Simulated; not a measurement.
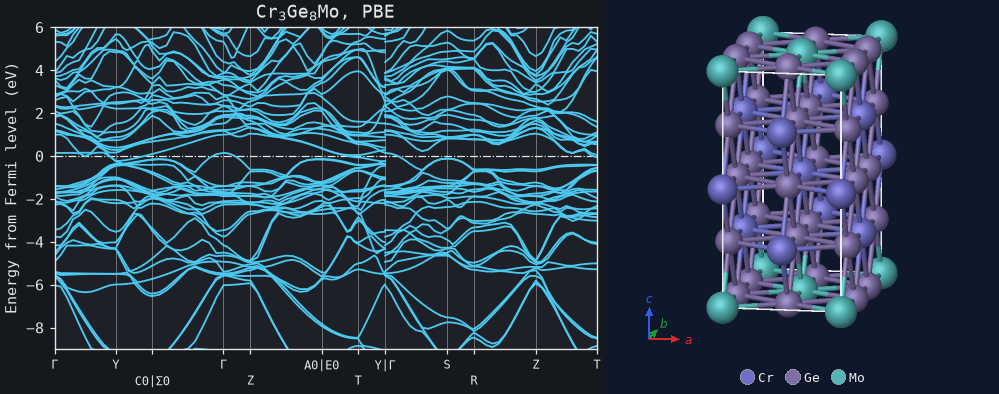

Band structure, beside the structure. Energies are counted from the Fermi level.

The material is Cr₃Ge₈Mo, space group Cmmm, 12 atoms in the cell; a = 4.68 Å, b = 4.68 Å, c = 9.22 Å, α = 90.00°, β = 90.00°, γ = 120.86°.

Method: DFT PBE, scalar-relativistic, plane waves, PAW, no spin polarisation, 10×10×4 k mesh.

Question: Is there a gap at the Fermi level?

Answer: A metal: 2 bands cross the Fermi level along this path.

Question: By band count a gap could open at this filling. What closes it?

Answer: The last band that the electron count would fill rises to 0.15 eV above the Fermi level between Γ and Y, leaving holes there, and the next band dips to 0.25 eV below it between T and Y, holding electrons: an overlap of 0.40 eV, small enough to call it a semimetal.

The run has no spin polarisation, so a magnetic state may lie lower. The structure is an invented one, so it need not be a known or stable phase.

The PBE single point behind this (12 atoms in its input) took 1.8 min of wall time on 4 threads of Intel Xeon at 2.7 GHz, with a peak memory of 2.1 GiB. The host was shared with other jobs. The program was a development build.
